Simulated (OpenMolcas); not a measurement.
# Ni⁴⁺ among point charges: CASSCF and CASPT2 levels and susceptibility

Aim: the splitting of the states of Ni⁴⁺ in the field of 6 point charges, its lowest levels with spin-orbit coupling and its magnetic susceptibility.

The numbers are computed with OpenMolcas 26.06 (state-averaged CASSCF and CASPT2, spin-orbit coupling by RASSI with atomic mean-field integrals), except any that are marked as measured or tabulated.

## Step 1: Starting point

- Species: Ni⁴⁺ (nickel, Z = 28, 24 electrons)
- Basis: ANO-RCC-VTZP [6s5p3d2f1g], 59 functions
- Scalar Hamiltonian: DKH2, point nucleus
- Inactive shells: 1s 2s 2p 3s 3p
- Active space: 6 electrons in 5 orbitals (3d)
- Some configurations of this space: 3d⁶
- Orbitals: optimised for each spin and parity, averaged over all roots

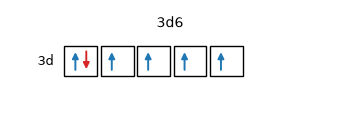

The shells outside the core, filled by Hund's rule for the drawing.

The ion sits among 6 point charges of -1 e arranged as an octahedron (Oh), 2.08 Å from the ion.

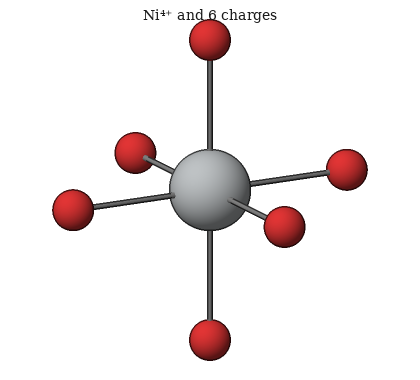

The ion and the point charges (red).

The work runs as a chain of OpenMolcas steps in one folder; each step below is one input file. Labels, J, g values, rates, χT and fits are worked out afterwards by a script from the matrices that RASSI stores. The input lists half of the charges; inversion (Group=XYZ) makes the rest.

## Step 2: Basis and integrals

Contents of a.inp:

```
&GATEWAY
Coord
1

Ni 0.0 0.0 0.0
Basis=ANO-RCC-VTZP
Group=XYZ
NoMove
AngMom=0.0 0.0 0.0
AMFI
XField
3 Angstrom 0
2.080000 0.000000 0.000000 -1.000000
0.000000 2.080000 0.000000 -1.000000
0.000000 0.000000 2.080000 -1.000000
&SEWARD
```

Run with:

```console
$ OMP_NUM_THREADS=1 MOLCAS_MEM=1689 MOLCAS_PROJECT=a pymolcas a.inp > a.log
```

Standard output:

```text
Basis set label: NI.ANO-RCC...6S5P3D2F1G.

      Electronic valence basis set:
      ------------------
      Associated Effective Charge  28.000000 au
      Associated Actual Charge     28.000000 au
      Nuclear Model: Point charge

      Shell  nPrim  nBasis  Cartesian Spherical Contaminant
         s      21       6        X
         p      15       5        X
         d      10       3                 X
         f       6       2                 X
         g       4       1                 X
                  Relativistic Douglas-Kroll-Hess integrals:
                    - DKH order of Hamiltonian: 2
                    - DKH order of Properties : 0
                  Atomic mean-field integrals
```

## Step 3: CASSCF: quintets of even parity, 5 roots

Contents of a.inp:

```
&RASSCF
FileOrb=start.orb
Symmetry=1
Spin=5
nActEl=6 0 0
Inactive=3 6
Ras2=5 0
CIRoot=5 5 1
SDav=5
CIMx=300
Iter=120 100
PrWF=0.3
OrbListing=Nothing
MaxOrb=0
>>> COPY $Project.JobIph JOB001
```

Run with:

```console
$ OMP_NUM_THREADS=1 MOLCAS_MEM=1689 MOLCAS_PROJECT=a pymolcas a.inp > a.log
```

start.orb holds the contracted functions of the basis, ordered by shell, or the orbitals of the step before.

Standard output (excerpt; [...] marks lines left out):

```text
[...]
      Number of active orbitals                  5
[...]
      Spin quantum number                      2.0
[...]
      Active orbitals                            5   0
[...]
      Number of CSFs                             5
      Number of root(s) required                 5
[...]
      Convergence after  8 iterations
[...]
      Natural orbitals and occupation numbers for root  1
      sym 1:   1.000000   1.000000   1.000000   2.000000   1.000000
      Natural orbitals and occupation numbers for root  2
      sym 1:   2.000000   1.000000   1.000000   1.000000   1.000000
      Natural orbitals and occupation numbers for root  3
      sym 1:   1.000000   2.000000   1.000000   1.000000   1.000000
::    RASSCF root number  1 Total energy:  -1521.16919602
::    RASSCF root number  2 Total energy:  -1521.16919602
::    RASSCF root number  3 Total energy:  -1521.16919602
::    RASSCF root number  4 Total energy:  -1521.16595890
::    RASSCF root number  5 Total energy:  -1521.16595890
```

## Step 4: CASSCF: triplets of even parity, 45 roots

Contents of a.inp:

```
&RASSCF
FileOrb=start.orb
Symmetry=1
Spin=3
nActEl=6 0 0
Inactive=3 6
Ras2=5 0
CIRoot=45 45 1
SDav=45
CIMx=300
Iter=120 100
PrWF=0.3
OrbListing=Nothing
MaxOrb=0
>>> COPY $Project.JobIph JOB002
```

Run with:

```console
$ OMP_NUM_THREADS=1 MOLCAS_MEM=1689 MOLCAS_PROJECT=a pymolcas a.inp > a.log
```

Standard output (excerpt; [...] marks lines left out):

```text
[...]
      Number of active orbitals                  5
[...]
      Spin quantum number                      1.0
[...]
      Active orbitals                            5   0
[...]
      Number of CSFs                            45
      Number of root(s) required                45
[...]
      Convergence after  7 iterations
[...]
      Natural orbitals and occupation numbers for root  1
      sym 1:   1.426755   1.407762   0.938990   1.420797   0.805696
      Natural orbitals and occupation numbers for root  2
      sym 1:   1.426308   1.408590   0.811249   1.420555   0.933298
      Natural orbitals and occupation numbers for root  3
      sym 1:   1.420221   1.426573   0.928525   1.408814   0.815866
::    RASSCF root number  1 Total energy:  -1521.03710577
::    RASSCF root number  2 Total energy:  -1521.03710577
::    RASSCF root number  3 Total energy:  -1521.03710577
[...]
::    RASSCF root number 27 Total energy:  -1520.99948527
::    RASSCF root number 28 Total energy:  -1520.99948527
::    RASSCF root number 29 Total energy:  -1520.99948527
::    RASSCF root number 30 Total energy:  -1520.99879504
```

## Step 5: Reference wave functions, singlets of even parity, 50 roots

Contents of a.inp:

```
&RASSCF
FileOrb=start.orb
Symmetry=1
Spin=1
nActEl=6 0 0
Inactive=3 6
Ras2=5 0
CIRoot=50 50 1
SDav=50
CIMx=300
Iter=120 100
PrWF=0.3
OrbListing=Nothing
MaxOrb=0
>>> COPY $Project.JobIph JOB003
```

Run with:

```console
$ OMP_NUM_THREADS=1 MOLCAS_MEM=1689 MOLCAS_PROJECT=a pymolcas a.inp > a.log
```

Standard output (excerpt; [...] marks lines left out):

```text
[...]
      Number of active orbitals                  5
[...]
      Spin quantum number                      0.0
[...]
      Active orbitals                            5   0
[...]
      Number of CSFs                            50
      Number of root(s) required                50
[...]
      Convergence after  7 iterations
[...]
      Natural orbitals and occupation numbers for root  1
      sym 1:   1.641957   1.641957   0.537064   1.641957   0.537064
      Natural orbitals and occupation numbers for root  2
      sym 1:   1.108612   1.582822   0.589270   1.777130   0.942165
      Natural orbitals and occupation numbers for root  3
      sym 1:   1.835331   1.240241   0.815362   1.399398   0.709668
::    RASSCF root number  1 Total energy:  -1520.97232520
::    RASSCF root number  2 Total energy:  -1520.97135231
::    RASSCF root number  3 Total energy:  -1520.97135231
[...]
::    RASSCF root number 27 Total energy:  -1520.90459546
::    RASSCF root number 28 Total energy:  -1520.90459546
::    RASSCF root number 29 Total energy:  -1520.86595299
::    RASSCF root number 30 Total energy:  -1520.86540896
```

## Step 6: RASSI: spin-orbit coupling between the states

Contents of a.inp:

```
&RASSI
NrOfJobIphs=3 5 45 50
1 2 3 4 5
1 2 3 4 5 6 7 8 9 10 11 12 13 14 15 16 17 18 19 20 21 22 23 24 25 26 27
28 29 30 31 32 33 34 35 36 37 38 39 40 41 42 43 44 45
1 2 3 4 5 6 7 8 9 10 11 12 13 14 15 16 17 18 19 20 21 22 23 24 25 26 27
28 29 30 31 32 33 34 35 36 37 38 39 40 41 42 43 44 45 46 47 48 49 50
IphNames
JOB001
JOB002
JOB003
EJob
SpinOrbit
DIPRint=1.0
SOCoupling=1000.0
Subsets=2
Property=9
'ANGMOM' 1 'ANGMOM' 2 'ANGMOM' 3 'MLTPL  1' 1 'MLTPL  1' 2 'MLTPL  1' 3
'AMFI' 1 'AMFI' 2 'AMFI' 3
SOProperty=3
'ANGMOM' 1 'ANGMOM' 2 'ANGMOM' 3
```

Standard output:

```text
SPIN-FREE ENERGIES:
  (Shifted by EMIN (a.u.) =      -1521.1691960227)

 SF State       Relative EMIN(au)   Rel lowest level(eV)    D:o, cm**(-1)      L_eff

     1             0.0000000000        0.0000000000              0.0000         2.0
     2             0.0000000000        0.0000000000              0.0000         2.0
     3             0.0000000000        0.0000000000              0.0000         2.0
     4             0.0032371227        0.0880865973            710.4663         2.0
     5             0.0032371227        0.0880865973            710.4663         2.0
     6             0.1320902491        3.5943587885          28990.4587         5.0
     7             0.1320902491        3.5943587885          28990.4587         5.0
     8             0.1320902491        3.5943587885          28990.4587         5.0
     9             0.1329604051        3.6180369381          29181.4359         5.0
    10             0.1329604051        3.6180369381          29181.4359         5.0
    11             0.1329604051        3.6180369381          29181.4359         5.0
    12             0.1350734081        3.6755346781          29645.1864         5.0
    13             0.1350734081        3.6755346781          29645.1864         5.0
    14             0.1351854793        3.6785842908          29669.7832         5.0
    15             0.1351854793        3.6785842908          29669.7832         5.0
    16             0.1351854793        3.6785842908          29669.7832         5.0
    17             0.1488171860        4.0495219278          32661.5970         1.4
    18             0.1488171860        4.0495219278          32661.5970         1.4
    19             0.1488171860        4.0495219278          32661.5970         1.4
    20             0.1538552896        4.1866157120          33767.3330         3.0
    21             0.1538552896        4.1866157120          33767.3330         3.0
    22             0.1538552896        4.1866157120          33767.3330         3.0
    23             0.1538880665        4.1875076172          33774.5267         2.9
    24             0.1538880665        4.1875076172          33774.5267         2.9
    25             0.1538880665        4.1875076172          33774.5267         2.9
    26             0.1547848756        4.2119110353          33971.3535         3.0
    27             0.1669949155        4.5441631463          36651.1475         4.0
    28             0.1669949155        4.5441631463          36651.1475         4.0
    29             0.1669949155        4.5441631463          36651.1475         4.0
    30             0.1688701767        4.5951916048          37062.7198         4.0
    31             0.1688701767        4.5951916048          37062.7198         4.0
    32             0.1697107485        4.6180647284          37247.2040         4.0
    33             0.1697107485        4.6180647284          37247.2040         4.0
    34             0.1697107485        4.6180647284          37247.2040         4.0
    35             0.1704009837        4.6368469847          37398.6931         4.0
    51             0.1968708252        5.3571280660          43208.1518         5.9
    52             0.1978437127        5.3836016832          43421.6759         5.9
    53             0.1978437127        5.3836016832          43421.6759         5.9
    54             0.1978437127        5.3836016832          43421.6759         5.9
    55             0.1988269867        5.4103579305          43637.4796         6.0
Eigenvalues of complex Hamiltonian:
   -----------------------------------
  (Shifted by EMIN (a.u.) =      -1521.1691960227)

 SO State       Relative EMIN(au)   Rel lowest level(eV)    D:o, cm**(-1)     J-value

     1            -0.0036319472        0.0000000000              0.0000         3.0
     2            -0.0036319472        0.0000000000              0.0000         3.4
     3            -0.0036319472        0.0000000000              0.0000         3.0
     4            -0.0030265788        0.0164729145            132.8630         3.2
     5            -0.0030265788        0.0164729145            132.8630         3.1
     6            -0.0028285508        0.0218615291            176.3251         1.7
     7            -0.0028285508        0.0218615291            176.3251         3.7
     8            -0.0028285508        0.0218615291            176.3251         3.6
     9            -0.0024164501        0.0330753618            266.7708         3.1
    10             0.0001594834        0.1031700817            832.1228         2.9
    11             0.0001594834        0.1031700817            832.1228         2.1
    12             0.0001594834        0.1031700817            832.1228         2.1
    13             0.0009290422        0.1241108453           1001.0215         2.3
    14             0.0009290422        0.1241108453           1001.0215         2.2
    15             0.0009290422        0.1241108453           1001.0215         2.3
    16             0.0030491132        0.1818009145           1466.3233         2.4
    17             0.0041976417        0.2130539680           1718.3961         1.5
    18             0.0041976417        0.2130539680           1718.3961         2.0
    19             0.0041976417        0.2130539680           1718.3961         2.0
    20             0.0047051658        0.2268644034           1829.7848         1.2
    21             0.0047051658        0.2268644034           1829.7848         2.0
    22             0.0058847792        0.2589633187           2088.6800         0.9
    23             0.0058847792        0.2589633187           2088.6800         0.9
    24             0.0058847792        0.2589633187           2088.6800         1.1
    25             0.0066591986        0.2800363443           2258.6454         0.3
    26             0.1300889657        3.6387314103          29348.3481         3.5
    27             0.1300889657        3.6387314103          29348.3481         5.8
    28             0.1302193618        3.6422796694          29376.9667         5.6
    29             0.1302193618        3.6422796694          29376.9667         5.6
    30             0.1302193618        3.6422796694          29376.9667         2.5
    31             0.1308356544        3.6590498455          29512.2273         4.8
    32             0.1317286015        3.6833481719          29708.2065         4.3
    33             0.1317286015        3.6833481719          29708.2065         4.3
    34             0.1317286015        3.6833481719          29708.2065         5.1
    35             0.1319000844        3.6880144597          29745.8427         4.1
    36             0.1319000844        3.6880144597          29745.8427         4.7
    37             0.1319000844        3.6880144597          29745.8427         4.1
    38             0.1324848262        3.7039260965          29874.1787         4.2
    39             0.1328111684        3.7128063183          29945.8025         3.9
    40             0.1328111684        3.7128063183          29945.8025         4.4
    41             0.1328111684        3.7128063183          29945.8025         4.4
Weights of the five most important spin-orbit-free states for each spin-orbit state.

 SO State  Total energy (au)           Spin-free states, spin, and weights
 -------------------------------------------------------------------------------------------------------
    1        -0.003632       2 2.0  0.3121    3 2.0  0.3099    1 2.0  0.2975    4 2.0  0.0522    5 2.0  0.0263
    2        -0.003632       1 2.0  0.3226    3 2.0  0.3054    2 2.0  0.2915    5 2.0  0.0695    4 2.0  0.0089
    3        -0.003632       2 2.0  0.3158    3 2.0  0.3042    1 2.0  0.2994    4 2.0  0.0566    5 2.0  0.0218
    4        -0.003027       3 2.0  0.3492    2 2.0  0.2140    1 2.0  0.2051    5 2.0  0.1148    4 2.0  0.1148
    5        -0.003027       1 2.0  0.3071    2 2.0  0.2982    3 2.0  0.1630    4 2.0  0.1148    5 2.0  0.1148
    6        -0.002829       2 2.0  0.6820    4 2.0  0.2659    1 2.0  0.0337    5 2.0  0.0083    3 2.0  0.0081
    7        -0.002829       3 2.0  0.5963    5 2.0  0.2053    1 2.0  0.1202    4 2.0  0.0689    2 2.0  0.0073
    8        -0.002829       1 2.0  0.5698    5 2.0  0.1977    3 2.0  0.1194    4 2.0  0.0765    2 2.0  0.0345
    9        -0.002416       5 2.0  0.2107    4 2.0  0.2107    3 2.0  0.1921    1 2.0  0.1921    2 2.0  0.1921
   10         0.000159       3 2.0  0.4346    1 2.0  0.4307    4 2.0  0.1056    2 2.0  0.0266    5 2.0  0.0014
   11         0.000159       2 2.0  0.4406    3 2.0  0.2828    1 2.0  0.1684    5 2.0  0.0797    4 2.0  0.0273
   12         0.000159       2 2.0  0.4247    1 2.0  0.2927    3 2.0  0.1745    5 2.0  0.0794    4 2.0  0.0276
```

Time for these steps: 36 s (1 thread of Arm Neoverse N1, shared host).

States without spin-orbit coupling:

| state | degeneracy | E (cm-1) | free-ion L (%) |
| --- | --- | --- | --- |
| 5T2 | 3 | 0 | D (100) |
| 5E | 2 | 710 | D (100) |
| 3T1 | 3 | 28990 | H (99) |
| 3T2 | 3 | 29181 | H (100) |
| 3E | 2 | 29645 | H (100) |
| 3T1 | 3 | 29670 | H (98) |
| 3T1 | 3 | 32662 | P (89) |
| 3T2 | 3 | 33767 | F (99) |
| 3T1 | 3 | 33775 | F (88) |
| 3A2 | 1 | 33971 | F (100) |
| 3T2 | 3 | 36651 | G (99) |
| 3E | 2 | 37063 | G (100) |
| 3T1 | 3 | 37247 | G (99) |
| 3A1 | 1 | 37399 | G (100) |
| 1A1 | 1 | 43208 | I (93) |
| 1T1 | 3 | 43422 | I (97) |
| 1T2 | 3 | 43637 | I (100) |
| 1A2 | 1 | 44160 | I (100) |
| 1T2 | 3 | 44282 | I (99) |
| 1E | 2 | 44300 | I (97) |
| 1A1 | 1 | 45866 | G (92) |
| 1T1 | 3 | 46102 | G (97) |
| 1E | 2 | 46261 | G (98) |
| 1T2 | 3 | 46842 | G (99) |

With spin-orbit coupling:

| E (cm-1) | Degeneracy | Label | 2S+1 |
| --- | --- | --- | --- |
| 0.0 | 3 | T2 | 5 |
| 132.9 | 2 | E | 5 |
| 176.3 | 3 | T1 | 5 |
| 266.8 | 1 | A1 | 5 |
| 832.1 | 3 | T1 | 5 |
| 1001 | 3 | T2 | 5 |
| 1466 | 1 | A2 | 5 |
| 1718 | 3 | T2 | 5 |
| 1830 | 2 | E | 5 |
| 2089 | 3 | T1 | 5 |
| 2259 | 1 | A1 | 5 |
| 29348 | 2 | E | 3 |
| 29377 | 3 | T2 | 3 |
| 29512 | 1 | A2 | 3 |
| 29708 | 3 | T2 | 3 |
| 29746 | 3 | T1 | 3 |
| 29874 | 1 | A1 | 3 |
| 29946 | 3 | T1 | 3 |
| 30099 | 2 | E | 3 |
| 30122 | 1 | A1 | 3 |
| 30124 | 3 | T2 | 3 |
| 30198 | 3 | T1 | 3 |
| 30439 | 3 | T1 | 3 |
| 30492 | 2 | E | 3 |

The table of states holds 24 of 43 computed; the rest, higher up, is left out.

Powder χT (cm³ K/mol): 3.68 at 2 K, 3.73 at 5 K, 3.82 at 10 K, 4.01 at 20 K, 4.51 at 50 K, 5.03 at 100 K, 5.25 at 150 K, 5.34 at 200 K, 5.39 at 250 K, 5.41 at 300 K.

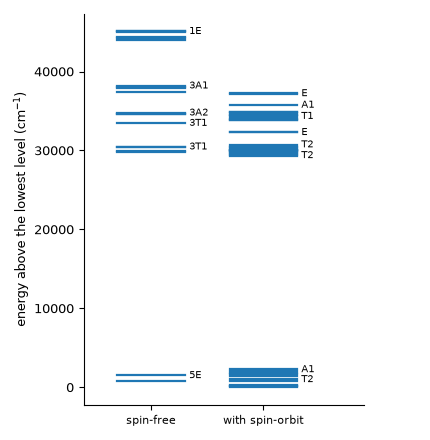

The states in the field without (left) and with (right) spin-orbit coupling.

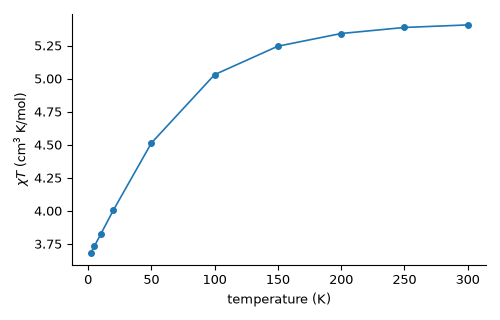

χT against temperature.

Orbitals of the lowest block (energies include the constant potential of the surroundings):

| shell | space | energy (hartree) | mean occupation | ⟨r²⟩ (bohr²) |
| --- | --- | --- | --- | --- |
| 1s | inactive | -309.6041 | 2.000 | 0.00389 |
| 2s | inactive | -39.5014 | 2.000 | 0.0700 |
| 2p | inactive | -33.9608 | 6.000 | 0.0566 |
| 3s | inactive | -5.7605 | 2.000 | 0.614 |
| 3p | inactive | -4.0304 | 6.000 | 0.676 |
| 3d | RAS2 |  | 6.000 | 0.863 |

(Part 1 of 2 ends here.)
